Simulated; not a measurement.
## Optical response of CdO (Monteponite)

Aim: the dielectric function of CdO (Monteponite), and the optical constants that follow from it.

Method: DFT, PBE, plane-wave PAW, default files, scalar-relativistic, independent-particle optical response without local fields.

### 1. The starting structure

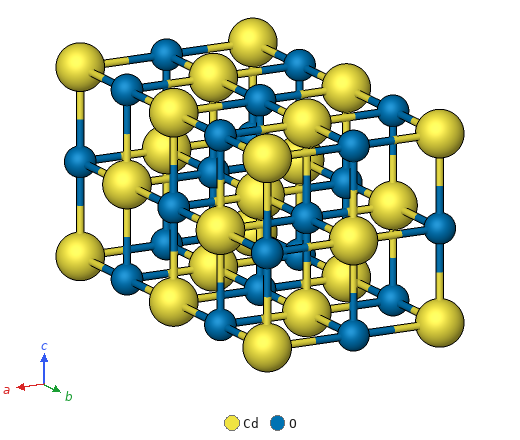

Start, viewed from a free direction; cadmium yellow, oxygen blue. 1×2×1 cells are drawn. This picture shows the conventional cell, with its axes. Some periodic images of atoms are drawn too.

### 2. Ground state and bands

First the ground state: is it a metal or has it a gap?

This step: DFT, PBE, plane-wave PAW, default files, scalar-relativistic, ground state.

File input.yaml:

```yaml
crystal:
  lattice:
    - [0.0, 2.3495, 2.3495]
    - [2.3495, 0.0, 2.3495]
    - [2.3495, 2.3495, 0.0]
  atoms:
    - { symbol: Cd, position: [0.0, 0.0, 0.0] }
    - { symbol: O, position: [0.5, 0.5, 0.5] }
kpoints:
  mp_grid: { grid: [8, 8, 8] }
  band_path:
    path:
      - [[0.0, 0.0, 0.0], [0.5, 0.0, 0.5], [0.5, 0.25, 0.75], [0.375, 0.375, 0.75], [0.0, 0.0, 0.0], [0.5, 0.5, 0.5], [0.625, 0.25, 0.625], [0.5, 0.25, 0.75], [0.5, 0.5, 0.5], [0.375, 0.375, 0.75]]
      - [[0.625, 0.25, 0.625], [0.5, 0.0, 0.5]]
    npoints: 6
scf:
  occupations: { method: fermi_dirac, width: 0.05 }
  n_extra_bands: 6
hamiltonian:
  xc: pbe
  pseudopotentials: { kind: paw }
output:
  forces: true
  stress: true
  populations: true
  write_bands: true
  write_density: true
  write_potential: true
  elf: true
  volumetric_format: npy
```

On the command line:

```bash
dft run input.yaml --threads 4 --pin off --max-ram 8192MiB --backend cpu --events-out ev --progress --plain --runs-dir out
```

Numbers of over 12 decimals in the logs are rounded to 6 here.

Log:

```text
scf.n_extra_bands = 6 over 13 filled bands (N_el = 26.0): the run solves 19 bands
Engine: dft, aarch64-unknown-linux-gnu
Pseudopotentials: kind: paw
Pseudopotential: Cd, paw, valence charge 20, recommended cutoff 420 eV (normal), Cd.paw
Pseudopotential: O, paw, valence charge 6, recommended cutoff 420 eV (normal), O.paw
Functional definition: PBE
  parameter kappa = 0.804
  parameter beta = 0.066725
  exchange = pbe_x(kappa = kappa, mu = beta*pi^2/3)
  correlation = pbe_c(beta = beta)
Crystal: 2 atoms, lattice volume = 25.939 Å³
Basis set: ecut = 420 eV, 531 PW (Γ), exchange–correlation on 48×48×48 points (8 copies of the dense FFT grid, shifted against one another)
Bands: 19, of which v1, the nominal top of the filled ones, is band 13 counted from 1 (12 counted from 0)
Symmetry: 48 space group operations
Space group: Fm-3m (ITA 225), of the structure as read, at distance tolerance 3.0e-5 Å
k-points: 29 of 512
Non-local potential: Cd, projectors of the file, l = 0: 3, l = 1: 2, l = 2: 2, l = 3: 1
Non-local potential: O, projectors of the file, l = 0: 2, l = 1: 2, l = 2: 1
PAW form: soft (Blöchl's): semilocal exchange-correlation on the pseudo side does not see the compensation charge
PAW one-centre angular grid: Cd, 590 points (default); XC on 64 Gauss nodes
PAW one-centre angular grid: O, 110 points (default); XC on 64 Gauss nodes
Initial density: superposition of atomic densities (neutral atoms: chi_scale 0, normalization atom), corrected by the library's trained network
Initial wavefunctions: pseudopotential atomic-orbital guess
Functional: x = pbe(κ = 0.804, μ = 0.219515), c = pbe(β = 0.066725)
SCF iter   1: F=—  HF=-8821.420413 eV  |F-HF|=—  |Δ(HF+E_count)|=         —  Δρ=1.02e-3  dr2=1.36e-4  ethr=1.77e-3  ⟨swp⟩=5.1  Hψ=2426  notcnv=0  defer=2
preconditioner: auto → none  [insulator: Δε(μ)=0.957 eV  Ē_g=18.590 eV  σ=0.050 eV  W_gap=0.95  n_scr=14 (ndim 8)  ℏωp=30.9 eV  f_vac=0.000  D(μ)=0.08/eV (n_scr^D=0)  ε∞_Penn≈3.8]
SCF iter   2: F=—  HF=-8821.420718 eV  |F-HF|=—  |Δ(HF+E_count)|=   3.05e-4  Δρ=3.50e-4  dr2=7.49e-6  ethr=5.23e-7  ⟨swp⟩=2.7  Hψ=1110  notcnv=0  defer=15
SCF iter   3: F=—  HF=-8821.420779 eV  |F-HF|=—  |Δ(HF+E_count)|=   6.13e-5  Δρ=1.46e-4  dr2=1.32e-6  ethr=2.88e-8  ⟨swp⟩=2.2  Hψ=756  notcnv=0  defer=15
iter 4 did not close the SCF: its close was put off for the readings that it lacked (scf_convergence_deferred on its scf_iter line)
SCF iter   4: F=-8821.420786 eV  HF=-8821.420786 eV  |F-HF|=2.55e-8  |Δ(HF+E_count)|=   7.02e-6  Δρ=1.24e-5  dr2=1.65e-8  ethr=5.06e-9  ⟨swp⟩=2.0  Hψ=770  notcnv=0  defer=15
iter 5 did not close the SCF: its close was put off for the readings that it lacked (scf_convergence_deferred on its scf_iter line)
SCF iter   5: F=-8821.420786 eV  HF=-8821.420786 eV  |F-HF|=2.47e-10  |Δ(HF+E_count)|=   3.12e-8  Δρ=2.18e-6  dr2=6.41e-10  ethr=6.35e-11  ⟨swp⟩=2.0  Hψ=770  notcnv=0  defer=15
SCF iter   6: F=-8821.420786 eV  HF=-8821.420786 eV  |F-HF|=7.28e-12  |Δ(HF+E_count)|=  5.09e-10  Δρ=3.29e-7  dr2=2.44e-11  ethr=2.47e-12  ⟨swp⟩=6.4  Hψ=2643  notcnv=0
SCF 1 converged in 6 iterations: F = -8821.420786 eV  dr2 = 2.44e-11
  greatest PAW one-centre occupation: 1.000 electrons in one spin orbital (limit 2), on the Cd atom at site 0 (counted from 0), in its partial waves of l = 1
NSCF: frozen V_eff on 62 k-points
SCF converged after 6 iterations
Free energy (F): -8821.420786 eV
Harris-Foulkes:  -8821.420786 eV  (|F-HF|=7.28e-12)
Internal energy: -8821.419857 eV  (E = F + TS)
E sigma→0 (E₀):  -8821.420321 eV
Entropy (-TS):   -0.000930 eV (-0.465 meV/atom)
Fermi energy:    12.837312 eV
--- Per-component energies (eV) ---
  E_band       = -351.881286
  E_kinetic    = 680.115859
  E_local      = -3035.234671  (includes V_loc(G=0)·N_el)
  E_nonlocal   = 83.876114
  E_hartree    = 1406.905477
  E_xc         = -250.367750
  E_vxc        = -315.648696  (∫ρ·V_xc dr)
  E_paw        = -4243.117199  (= ΣΔE_a)
  E_vpaw       = -578.803139  (= ΣTr[D̂ρ^β])
  E_aug_tail   = 0.002387  (compensation charges beyond the density's cutoff)
  E_ewald      = -3463.600073
  E_smearing   = -0.000930  (= −TS)
  E_closure    = -0.000000  (closes the sum)
  Σ components = -8821.420786   (vs F -8821.420786, Δ=0.00e0)
--- Forces (eV/Å), atoms counted from 1 ---
  atom   1  Cd    -0.00000000    -0.00000000    -0.00000000
  atom   2  O      0.00000000    -0.00000000    -0.00000000
  max |Σ_I F_I| component: 2.04e-29 eV/Å
--- Stress (GPa, compression-positive) ---
        6.097374      -0.000000       0.000000
       -0.000000       6.097374       0.000000
        0.000000       0.000000       6.097374
  P = ⅓ Tr σ = 6.0974 GPa (60.974 kbar)
--- Band table (eV; the first three rows and the last of 29) ---
  k-point 0: bands = [... 9 lower, 6.2992, 11.3329, 11.3329, 11.3329, 12.2870, 27.2139, 29.7350, 29.7350, ... 2 higher]
  k-point 1: bands = [... 9 lower, 6.2109, 10.2068, 11.5472, 11.5472, 13.6476, 25.6571, 28.5066, 28.5066, ... 2 higher]
  k-point 2: bands = [... 9 lower, 6.2997, 9.2504, 12.0364, 12.0364, 15.3269, 22.8906, 26.5741, 26.5741, ... 2 higher]
  k-point 28: bands = [... 9 lower, 6.8915, 9.7070, 9.7070, 10.8278, 18.7201, 21.6121, 21.6121, 23.4543, ... 2 higher]
--- Löwdin populations: 2 sites ---
  site symbol       q [e]
     0     Cd     18.6442
     1      O      7.1768
  spilling = 0.006884 (of n_electrons = 26.000000)
```

Wall time 0.65 s (4 threads of Arm Neoverse V1, shared host); peak memory 0.28 GiB.

Read-outs, printed or worked out from the files:

* free energy: -8821.4208 eV
* Fermi energy: 12.84 eV
* electrons: 26
* symmetry operations: 48
* pressure: 6.097 GPa
* volume: 25.94 Å³
* gap on the path: 0 eV

There are states at the Fermi level within the smearing, so the occupations stay smeared and the carriers get a Drude term. The cell is left with a pressure of 6.1 GPa, as it stands unrelaxed at this level.

Electronic bands along the path, in eV, zero at the Fermi level; # counts the bands kept:

```
    point     #5     #6     #7     #8     #9    #10    #11    #12
        Γ  -6.54  -1.50  -1.50  -1.50  -0.55  14.38  16.90  16.90
        X  -5.84  -4.46  -2.46  -2.46   3.78   8.38  11.10  13.16
        W  -5.95  -3.13  -3.13  -2.01   5.88   8.78   8.78  10.62
        K  -6.13  -3.53  -3.02  -1.41   5.32   8.47   8.48  12.77
        Γ  -6.54  -1.50  -1.50  -1.50  -0.55  14.38  16.90  16.90
        L  -6.29  -3.94  -0.14  -0.14   4.30   7.18  11.74  11.74
        U  -6.13  -3.53  -3.02  -1.41   5.32   8.47   8.48  12.77
        W  -5.95  -3.13  -3.13  -2.01   5.88   8.78   8.78  10.62
        L  -6.29  -3.94  -0.14  -0.14   4.30   7.18  11.74  11.74
        K  -6.13  -3.53  -3.02  -1.41   5.32   8.47   8.48  12.77
jump to U  -6.13  -3.53  -3.02  -1.41   5.32   8.47   8.48  12.77
        X  -5.84  -4.46  -2.46  -2.46   3.78   8.38  11.10  13.16
```

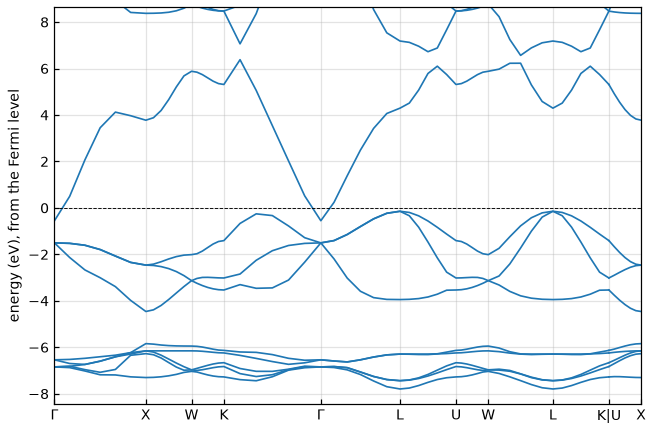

Electronic bands along the path.

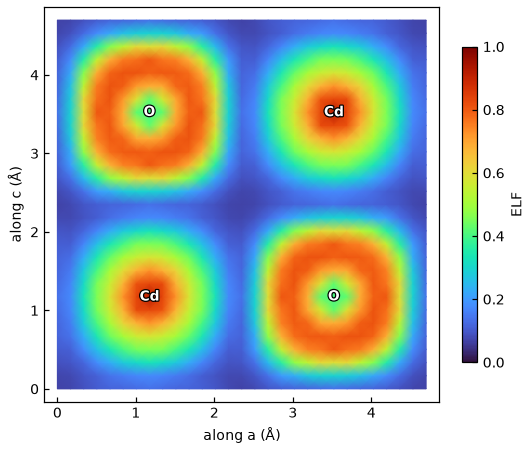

ELF in the ac plane of the conventional cell at fractional y = 0.000, with atoms of Cd and O within 0.2 Å of it. It is the smooth field of the valence electrons, not physical close to the nuclei. The map starts off the cell's origin, so that atoms lie inside it.

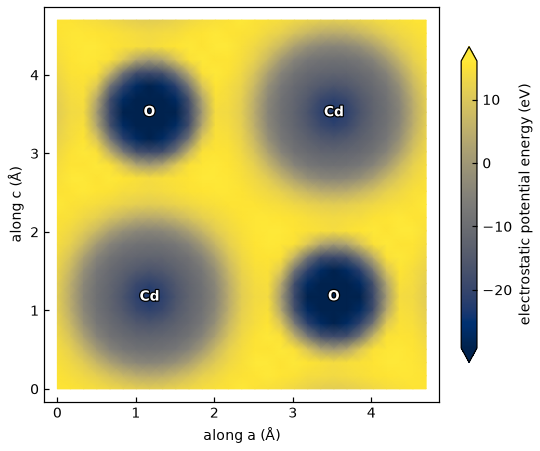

Electrostatic potential energy in the ac plane of the conventional cell at fractional y = 0.000, with atoms of Cd and O within 0.2 Å of it. With pseudopotentials it is smooth inside the atoms' cores, unlike the true potential. The map starts off the cell's origin, so that atoms lie inside it.

### 3. Spectrum

The spectrum is a sum over vertical transitions between filled and empty bands at the fixed density, so many empty bands are needed.

This step: DFT, PBE, plane-wave PAW, default files, scalar-relativistic, independent-particle optical response without local fields.

input.yaml, the sections that differ from step 2:

```yaml
kpoints:
  mp_grid: { grid: [11, 11, 11] }
scf:
  occupations: { method: fermi_dirac, width: 0.05 }
output:
  optics:
    e_range: [0, 22]
    de: 0.05
    sigma: 0.15
    drude_damping: 0.1
    nscf_kmesh: { grid: [18, 18, 18] }
    bands: { spectra_wanted_up_to: 22 }
# crystal, hamiltonian: as in step 2
```

Log:

```text
[...]
Crystal: 2 atoms, lattice volume = 25.939 Å³
Basis set: ecut = 420 eV, 531 PW (Γ)
Bands: 17, of which v1, the nominal top of the filled ones, is band 13 counted from 1 (12 counted from 0)
[... 1 set-up line as in the run before ...]
[...]
k-points: 56 of 1331
[...]
SCF iter   1: F=—  HF=-8821.419558 eV  |F-HF|=—  |Δ(HF+E_count)|=         —  Δρ=1.10e-3  dr2=1.72e-4  ethr=1.77e-3  ⟨swp⟩=5.2  Hψ=4285  notcnv=0
[...]
SCF iter   7: F=-8821.419975 eV  HF=-8821.419975 eV  |F-HF|=1.82e-12  |Δ(HF+E_count)|=  3.64e-12  Δρ=1.63e-8  dr2=5.65e-14  ethr=1.00e-12  ⟨swp⟩=2.1  Hψ=1908  notcnv=0
SCF 1 converged in 7 iterations: F = -8821.419975 eV  dr2 = 5.65e-14
[...]
NSCF: frozen V_eff on 195 k-points
output.optics: what the bands over the 31 summed would add to eps1, eps2 and the energy-loss function is held between a lower and an upper bound (6 Lanczos steps). eps1, eps2 and their loss function (loss_summed_bands) are given on every row as the summed bands alone make them. Along an axis, on a row where the two bounds hold the loss function to about 1 % of the greater of itself and 0.5 % of |1/eps|, its cell (loss_completed) is given, with the completed eps1 and eps2 that it is formed of (a cell that is left empty reads nan in the table and null in the record). The two bounds hold it so along every axis on all 440 rows up to 22.000 eV. [rest of the remark cut]
SCF converged after 7 iterations
Free energy (F): -8821.419975 eV
[...]
Internal energy: -8821.419537 eV  (E = F + TS)
E sigma→0 (E₀):  -8821.419756 eV
Entropy (-TS):   -0.000438 eV (-0.219 meV/atom)
Fermi energy:    12.868956 eV
[...]
--- Band table (eV; the first three rows and the last of 56) ---
  k-point 0: bands = [... 9 lower, 6.3000, 11.3351, 11.3351, 11.3351, 12.2879, 27.2145, 29.7354, 29.7354]
  k-point 1: bands = [... 9 lower, 6.2415, 10.5632, 11.4522, 11.4522, 13.1822, 26.3476, 28.9756, 29.0014]
  k-point 2: bands = [... 9 lower, 6.2195, 9.6939, 11.7550, 11.7550, 14.4327, 24.3794, 27.6144, 27.6144]
  k-point 55: bands = [... 9 lower, 6.8419, 9.6227, 9.7575, 11.0163, 18.7216, 21.4083, 21.5144, 23.8532]
```

It took 26 s on 4 threads; peak memory 1.1 GiB.

Read-outs, printed or worked out from the files:

- main peak of the optical conductivity above 1 eV, first axis: 11.62 eV
- Drude plasma energy, first axis: 0.9469 eV
- bands summed: 31
- spectra valid up to: 37.24 eV
- program's estimate of the k-sum error in Im epsilon: 0.02 %
- electrons in the f-sum: 14.49

The Im ε, any direction has structure finer than the step of the table below, so its rows give means over 2 eV, whole bins alone (the curve runs from 0.3 to 22 eV). Peaks (eV: height): 4.5: 4.86, 6.4: 6.61, 8.3: 4.30, 11.6: 5.27, 12.9: 4.10.

Im ε, any direction against photon energy; means over each step:

```
photon energy (eV)  Im ε, any direction
                 2                 2.23
                 4                 4.10
                 6                 4.08
                 8                 3.40
                10                 2.47
                12                 3.70
                14                 2.16
                16                 1.20
                18                 1.16
                20                0.784
```

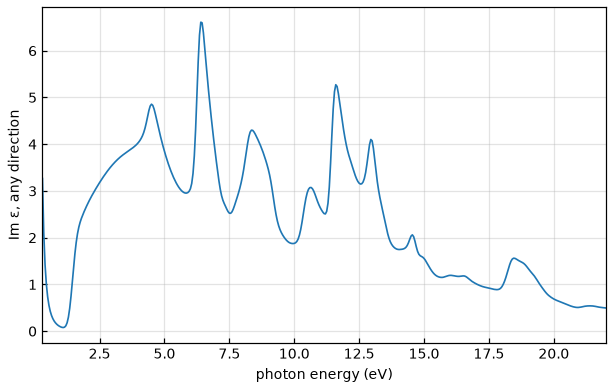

Im ε, any direction against photon energy.

Table of Re ε, any direction by photon energy:

```
photon energy (eV)  Re ε, any direction
                 2                 7.25
                 4                 5.20
                 6                 4.60
                 8                 3.11
                10                 2.08
                12                0.491
                14              -0.0240
                16                0.423
                18                 1.04
                20                0.421
                22                0.935
```

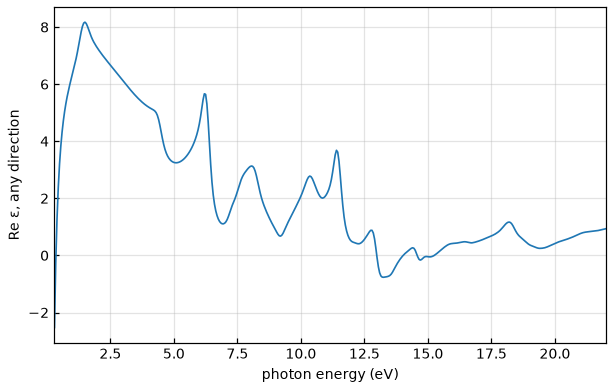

Re ε, any direction against photon energy.

The loss function −Im 1/ε at q → 0, any direction has structure finer than the step of the table below, so its rows give means over 1 eV, whole bins alone (the curve runs from 0.3 to 22 eV). Peaks (eV: height): 0.3: 0.468, 9.4: 0.374, 15.5: 0.829, 19.8: 1.09.

Loss function −Im 1/ε at q → 0, any direction against energy loss; means over each step:

```
energy loss (eV)  loss function −Im 1/ε at q → 0, any direction
               1                                         0.0104
               2                                         0.0433
               3                                         0.0710
               4                                         0.0941
               5                                          0.144
               6                                          0.111
               7                                          0.225
               8                                          0.176
               9                                          0.284
              10                                          0.250
              11                                          0.198
              12                                          0.238
              13                                          0.294
              14                                          0.526
              15                                          0.656
              16                                          0.764
              17                                          0.761
              18                                          0.529
              19                                          0.703
              20                                           1.01
              21                                          0.645
```

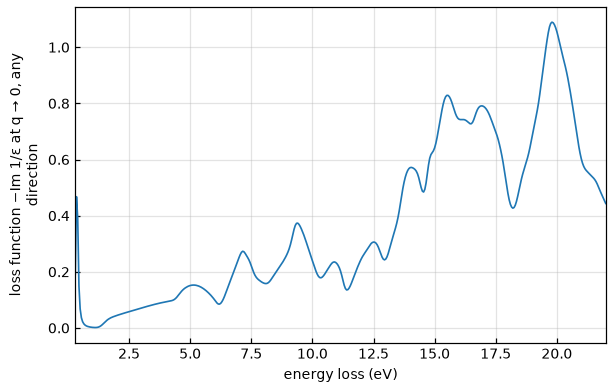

Loss function −Im 1/ε at q → 0, any direction against energy loss.

The reflectivity at normal incidence, any direction has structure finer than the step of the table below, so its rows give means over 1 eV, whole bins alone (the curve runs from 0.3 to 22 eV). Peaks (eV: height): 1.6: 23.7, 6.5: 29.0, 8.5: 21.8, 11.8: 26.6, 13.2: 31.2, 14.7: 21.5, 19.3: 12.3.

Reflectivity at normal incidence, any direction against photon energy; means over each step:

```
photon energy (eV)  reflectivity at normal incidence, any direction (%)
                 1                                                 18.1
                 2                                                 23.0
                 3                                                 22.2
                 4                                                 22.3
                 5                                                 19.7
                 6                                                 20.8
                 7                                                 20.7
                 8                                                 17.5
                 9                                                 19.3
                10                                                 11.3
                11                                                 15.5
                12                                                 24.5
                13                                                 26.4
                14                                                 21.0
                15                                                 18.6
                16                                                 10.8
                17                                                 8.14
                18                                                 5.82
                19                                                 11.6
                20                                                 7.49
                21                                                 2.60
```

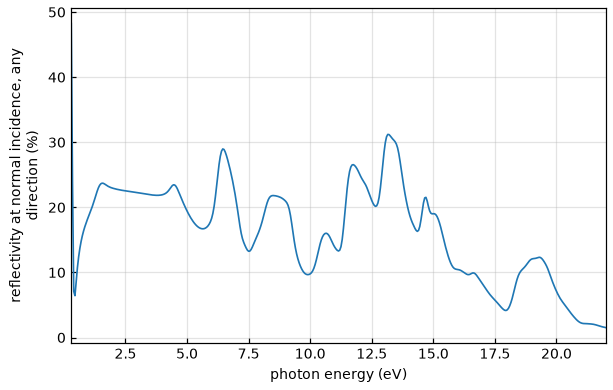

Reflectivity at normal incidence, any direction, plotted against photon energy.

Table of refractive index n and extinction k by photon energy:

```
photon energy (eV)      n      k
                 2   2.74  0.489
                 4   2.43  0.832
                 6   2.25  0.678
                 8   1.96  0.844
                10   1.56  0.602
                12   1.50   1.33
                14  0.929  0.942
                16  0.919  0.650
                18   1.11  0.430
                20  0.784  0.440
                22  0.999  0.249
```

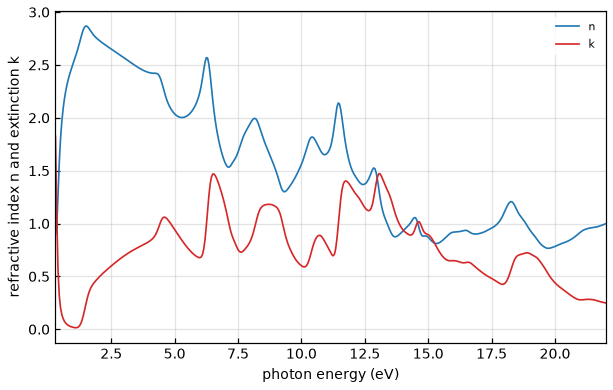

Refractive index n and extinction k, plotted against photon energy.

Optical constants at common wavelengths, from n + ik = √ε:

```
wavelength (nm)     n      k  R (%)     1/α
           1550  2.36  0.038   16.4  3.2 µm
            800  2.87  0.289   23.7  220 nm
            405  2.56  0.703   22.2   46 nm
            365  2.50  0.753   22.0   39 nm
            308  2.43  0.837   22.0   29 nm
            248  2.04  0.944   19.5   21 nm
            193  2.35  1.404   28.8   11 nm
```

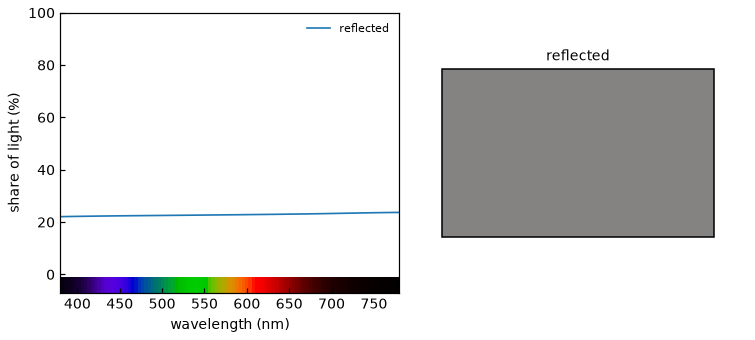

Light reflected across the visible range, with the colour that it makes of daylight (sRGB).

In reflection the computed colour is grey: x = 0.315, y = 0.331, luminous reflectivity 23 %.

### 4. What came out

| Item | Value |
| --- | --- |
| gap on the path | 0 eV |
| main peak of the optical conductivity above 1 eV, first axis | 11.6 eV |
| Drude plasma energy, first axis | 0.947 eV |

**Reading.** At this level (PBE, independent particles) CdO is a metal with a Drude plasma energy of 0.9 eV; it reflects 23 % at 550 nm. Along x the bare Drude plasma energy is 0.9 eV; Re ε first rises through zero at 0.36 eV, far lower, because interband transitions screen the carriers. In reflection the computed colour is grey: x = 0.315, y = 0.331, luminous reflectivity 23 %. In the base run ε includes the program's bounded estimate of what the bands above those summed add. The carriers' damping of 0.1 eV is typed, not computed; at 0.8 eV the carriers give 96 % of Im ε along the first axis; the rest comes from the sum over bands, which at low energy also holds close bands and the noise of the mesh. The Fermi-Dirac width of 0.05 eV acts as an electron temperature of 580 K in the carriers' term.

[Logs are printed without paths, hosts, clocks, repeated set-up lines and the standing remarks that a program may print on its own settings, such as how far it seeks lower states.]

[Hosts, paths, dates, database ids (printed as entryN), source tags and the programs' standing remarks are cut or masked in the printed files.]
